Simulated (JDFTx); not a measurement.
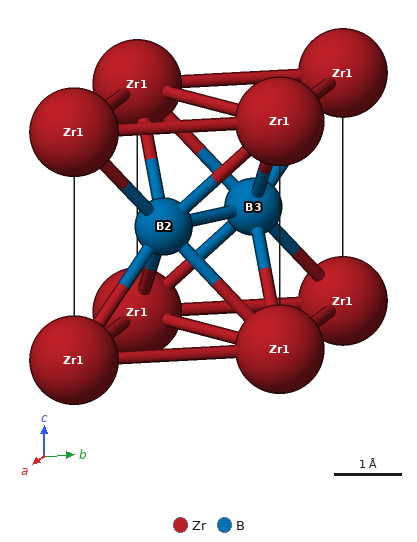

Figure 1. The structure (ball-and-stick view of the cell of the calculation, seen slightly off an axis; atoms are numbered from 1 in the order of the input). An atom can appear more than once, as a periodic image. Near neighbours in the periodic cell (some may lie outside the picture): Zr has 12 B at 2.54 Å and 6 Zr at 3.17 Å; B has 3 B at 1.83 Å and 6 Zr at 2.54 Å.

## Band-structure run of ZrB2

ZrB2 (P6/mmm, 3 atoms in the cell), computed with Kohn-Sham DFT of a periodic cell, LDA, SG15-PBE-1.2, no spin polarisation (JDFTx 1.7.0 (patched build)).

The structure derives from an entry of the Crystallography Open Database.

## Input file
```
lattice \
    5.9904318151    -2.9952159075     0.0000000000 \
    0.0000000000     5.1878661315     0.0000000000 \
    0.0000000000     0.0000000000     6.6764023983
coords-type Lattice
ion Zr     0.0000000000     0.0000000000     0.0000000000 1
ion B      0.6666666667     0.3333333333     0.5000000000 1
ion B      0.3333333333     0.6666666667     0.5000000000 1

ion-species pseudo/Zr.upf
ion-species pseudo/B.upf
elec-cutoff 40 320
elec-ex-corr lda-PW
elec-smearing Fermi 0.0018374661
elec-n-bands 15
electronic-minimize nIterations 30 energyDiffThreshold 1e-06
davidson-band-ratio 1.3
forces-output-coords Cartesian
include path.kpoints
symmetries none
fix-electron-density run.$VAR

dump-name bands.$VAR
dump End Ecomponents EigStats BandEigs Kpoints Forces
```

## File path.kpoints
```
kpoint +0.0000000000 +0.0000000000 +0.0000000000 0.020000000000
kpoint +0.1000000000 +0.0000000000 +0.0000000000 0.020000000000
kpoint +0.2000000000 +0.0000000000 +0.0000000000 0.020000000000
kpoint +0.3000000000 +0.0000000000 +0.0000000000 0.020000000000
kpoint +0.4000000000 +0.0000000000 +0.0000000000 0.020000000000
kpoint +0.5000000000 +0.0000000000 +0.0000000000 0.020000000000
kpoint +0.4444444444 +0.1111111111 +0.0000000000 0.020000000000
kpoint +0.3888888889 +0.2222222222 +0.0000000000 0.020000000000
kpoint +0.3333333333 +0.3333333333 +0.0000000000 0.020000000000
kpoint +0.2857142857 +0.2857142857 +0.0000000000 0.020000000000
kpoint +0.2380952381 +0.2380952381 +0.0000000000 0.020000000000
kpoint +0.1904761905 +0.1904761905 +0.0000000000 0.020000000000
kpoint +0.1428571429 +0.1428571429 +0.0000000000 0.020000000000
kpoint +0.0952380952 +0.0952380952 +0.0000000000 0.020000000000
kpoint +0.0476190476 +0.0476190476 +0.0000000000 0.020000000000
kpoint +0.0000000000 +0.0000000000 +0.0000000000 0.020000000000
kpoint +0.0000000000 +0.0000000000 +0.1250000000 0.020000000000
kpoint +0.0000000000 +0.0000000000 +0.2500000000 0.020000000000
kpoint +0.0000000000 +0.0000000000 +0.3750000000 0.020000000000
kpoint +0.0000000000 +0.0000000000 +0.5000000000 0.020000000000
kpoint +0.0833333333 +0.0000000000 +0.5000000000 0.020000000000
kpoint +0.1666666667 +0.0000000000 +0.5000000000 0.020000000000
kpoint +0.2500000000 +0.0000000000 +0.5000000000 0.020000000000
kpoint +0.3333333333 +0.0000000000 +0.5000000000 0.020000000000
kpoint +0.4166666667 +0.0000000000 +0.5000000000 0.020000000000
kpoint +0.5000000000 +0.0000000000 +0.5000000000 0.020000000000
kpoint +0.4444444444 +0.1111111111 +0.5000000000 0.020000000000
kpoint +0.3888888889 +0.2222222222 +0.5000000000 0.020000000000
kpoint +0.3333333333 +0.3333333333 +0.5000000000 0.020000000000
kpoint +0.2916666667 +0.2916666667 +0.5000000000 0.020000000000
kpoint +0.2500000000 +0.2500000000 +0.5000000000 0.020000000000
kpoint +0.2083333333 +0.2083333333 +0.5000000000 0.020000000000
kpoint +0.1666666667 +0.1666666667 +0.5000000000 0.020000000000
kpoint +0.1250000000 +0.1250000000 +0.5000000000 0.020000000000
kpoint +0.0833333333 +0.0833333333 +0.5000000000 0.020000000000
kpoint +0.0416666667 +0.0416666667 +0.5000000000 0.020000000000
kpoint +0.0000000000 +0.0000000000 +0.5000000000 0.020000000000
kpoint +0.5000000000 +0.0000000000 +0.5000000000 0.020000000000
kpoint +0.5000000000 +0.0000000000 +0.4000000000 0.020000000000
kpoint +0.5000000000 +0.0000000000 +0.3000000000 0.020000000000
kpoint +0.5000000000 +0.0000000000 +0.2000000000 0.020000000000
kpoint +0.5000000000 +0.0000000000 +0.1000000000 0.020000000000
kpoint +0.5000000000 +0.0000000000 +0.0000000000 0.020000000000
kpoint +0.3333333333 +0.3333333333 +0.0000000000 0.020000000000
kpoint +0.3333333333 +0.3333333333 +0.0833333333 0.020000000000
kpoint +0.3333333333 +0.3333333333 +0.1666666667 0.020000000000
kpoint +0.3333333333 +0.3333333333 +0.2500000000 0.020000000000
kpoint +0.3333333333 +0.3333333333 +0.3333333333 0.020000000000
kpoint +0.3333333333 +0.3333333333 +0.4166666667 0.020000000000
kpoint +0.3333333333 +0.3333333333 +0.5000000000 0.020000000000
```

Command:
```bash
jdftx -c 1 -i bands.in -o bands.out
```

## Output
```
*************** JDFTx 1.7.0 (patched build) ***************

Input parsed successfully to the following command list (including defaults):
[... the input with its defaults ...]

---------- Initializing the Grid ----------
R =
[      5.99043     -2.99522            0  ]
[            0      5.18787            0  ]
[            0            0       6.6764  ]
unit cell volume = 207.486
G =
[    1.04887   0.605565         -0  ]
[          0    1.21113          0  ]
[          0         -0   0.941103  ]
Minimum fftbox size, Smin = [  52  52  56  ]
Chosen fftbox size, S = [  54  54  56  ]

---------- Initializing tighter grid for wavefunction operations ----------
R =
[      5.99043     -2.99522            0  ]
[            0      5.18787            0  ]
[            0            0       6.6764  ]
unit cell volume = 207.486
G =
[    1.04887   0.605565         -0  ]
[          0    1.21113          0  ]
[          0         -0   0.941103  ]
Minimum fftbox size, Smin = [  36  36  40  ]
Chosen fftbox size, S = [  36  36  40  ]

---------- Exchange Correlation functional ----------
Initalized Slater LDA exchange.
Initalized Perdew-Wang LDA correlation.

---------- Setting up pseudopotentials ----------
Width of ionic core gaussian charges (only for fluid interactions / plotting) set to 0

Reading pseudopotential file 'pseudo/Zr.upf':
  'Zr' pseudopotential, 'PBE' functional
  WARNING: this pseudopotential is for another kind of functional than that of the calculation, 'lda-PW'.
  Generated using ONCVPSP code by D. R. Hamann
  12 valence electrons, 0 orbitals, 6 projectors, 602 radial grid points, with lMax = 2
  Core radius for overlap checks: 2.10 bohrs.

Reading pseudopotential file 'pseudo/B.upf':
  'B' pseudopotential, 'PBE' functional
  WARNING: this pseudopotential is for another kind of functional than that of the calculation, 'lda-PW'.
  Generated using ONCVPSP code by D. R. Hamann
  3 valence electrons, 0 orbitals, 4 projectors, 602 radial grid points, with lMax = 1
  Core radius for overlap checks: 1.60 bohrs.

Initialized 2 species with 3 total atoms.

Folded 50 k-points by 1x1x1 to 50 k-points.

---------- Setting up k-points, bands, fillings ----------
No reducable k-points.
Computing the number of bands and number of electrons
Calculating initial fillings.
nElectrons:  18.000000   nBands: 15   nStates: 50

----- Setting up reduced wavefunction bases (one per k-point) -----
average nbasis = 2506.360 , ideal nbasis = 2507.110

---------- Setting up ewald sum ----------
Optimum gaussian width for ewald sums = 1.966616 bohr.
Real space sum over 1089 unit cells with max indices [  5  5  4  ]
Reciprocal space sum over 2535 terms with max indices [  6  6  7  ]

---------- Allocating electronic variables ----------
Reading n from file 'run.n' ... done
Initializing wave functions:  (No orbitals for LCAO)  bandwidth-limited random numbers

----------- Band structure minimization -------------
Minimization will be done independently for each quantum number.

---- Minimization of quantum number:     0  [ +0.0000000 +0.0000000 +0.0000000 ]  0.040000000 ----
BandDavidson: Iter:   0  Eband: +0.370604062256561
BandDavidson: Iter:   1  Eband: +0.203526465709835  dEband: -1.670776e-01
BandDavidson: Iter:   2  Eband: +0.171795400020434  dEband: -3.173107e-02
BandDavidson: Iter:   3  Eband: +0.165416503392207  dEband: -6.378897e-03
[... 819 lines of inner loops ...]
BandDavidson: Iter:  10  Eband: +0.169111978055109  dEband: -1.217979e-06
BandDavidson: Iter:  11  Eband: +0.169111576394586  dEband: -4.016605e-07
BandDavidson: Converged (dEband<1.000000e-06)
	FillingsUpdate:  mu: +0.586340449  nElectrons: 18.000000
WARNING: these k-points are no uniform mesh, so that mu and the fillings of partly filled bands are only those of these points: take mu from the calculation that made the density or potential.

Dumping 'bands.eigStats' ...
	eMin: -1.204872 at state 0 ( [ +0.000000 +0.000000 +0.000000 ] spin 0 )
	HOMO: +0.584501 at state 20 ( [ +0.083333 +0.000000 +0.500000 ] spin 0 )
	mu  : +0.586340
	LUMO: +0.586797 at state 36 ( [ +0.000000 +0.000000 +0.500000 ] spin 0 )
	eMax: +1.002113 at state 43 ( [ +0.333333 +0.333333 +0.000000 ] spin 0 )
	HOMO-LUMO gap: +0.002296
	Optical gap  : +0.026165 at state 20 ( [ +0.083333 +0.000000 +0.500000 ] spin 0 )
Done!
```

## Results in brief

| quantity | value |
| --- | --- |
| outcome | converged |
| space group (tolerance 0.01 Å) | P6/mmm (191) |
| electrons treated | 18 |
| gap on the band path | 0.00 eV |
| hardware | 1 thread of Arm Neoverse V1, 24 GiB of memory available, shared host |
| wall time | 25 s |
| peak memory | 0.08 GiB |

## Remarks

Notes on the run: WARNING: this pseudopotential is for another kind of functional than that of the calculation, 'lda-PW'. Points of doubt noted for this run: coarse mesh.
